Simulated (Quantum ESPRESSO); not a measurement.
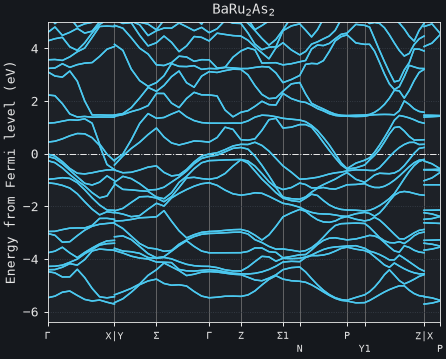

Band structure. Energies are counted from the Fermi level. The path has few k points, so lines between them are rough.

Q: Which Bravais lattice do the labels of the path belong to?

A: A body-centred tetragonal lattice: the path Γ–X|Y–Σ–Γ–Z–Σ1–N–P–Y1–Z|X–P runs through the special points of its Brillouin zone.

Structure: BaRu$_{2}$As$_{2}$, space group I4/mmm (No. 139), 5 atoms in the primitive cell; a = 4.171 Å, c = 12.425 Å (tetragonal axes).

Method: PBE, PseudoDojo 0.4 FR PBE standard, spin-orbit coupling, no magnetisation, 5×5×5 k mesh, 1143 eV cutoff, Fermi-Dirac smearing of 0.05 eV (Quantum ESPRESSO).

Q: Does this material conduct, going by its bands?

A: A metal: bands cross the Fermi level along this path.

Q: Which levels at Y1 lie nearest to the Fermi level?

A: At Y1 the nearest levels lie 0.25 eV below and 1.42 eV above the Fermi level.

The k mesh is coarse (spacing up to 0.43 Å⁻¹), so the values aren't converged. The cell is a database's computed one. Bands are joined in order of energy, so crossings between the computed points show as kinks or gaps. In reduced coordinates of the cell that was run, X is (0, 0, 0.5), Y is (−0.056, 0.056, 0.5), Σ is (−0.278, 0.278, 0.278), Z is (0.5, 0.5, −0.5), Σ1 is (0.278, 0.722, −0.278), N is (0, 0.5, 0), P is (0.25, 0.25, 0.25) and Y1 is (0.5, 0.5, −0.056).

Timing: the PBE band structure with spin-orbit coupling behind this (5 atoms in its input) needed 43 min of wall time on 2 MPI ranks of Arm Neoverse V1. The host was shared with other jobs, which can slow a run. The version of Quantum ESPRESSO was 7.5.
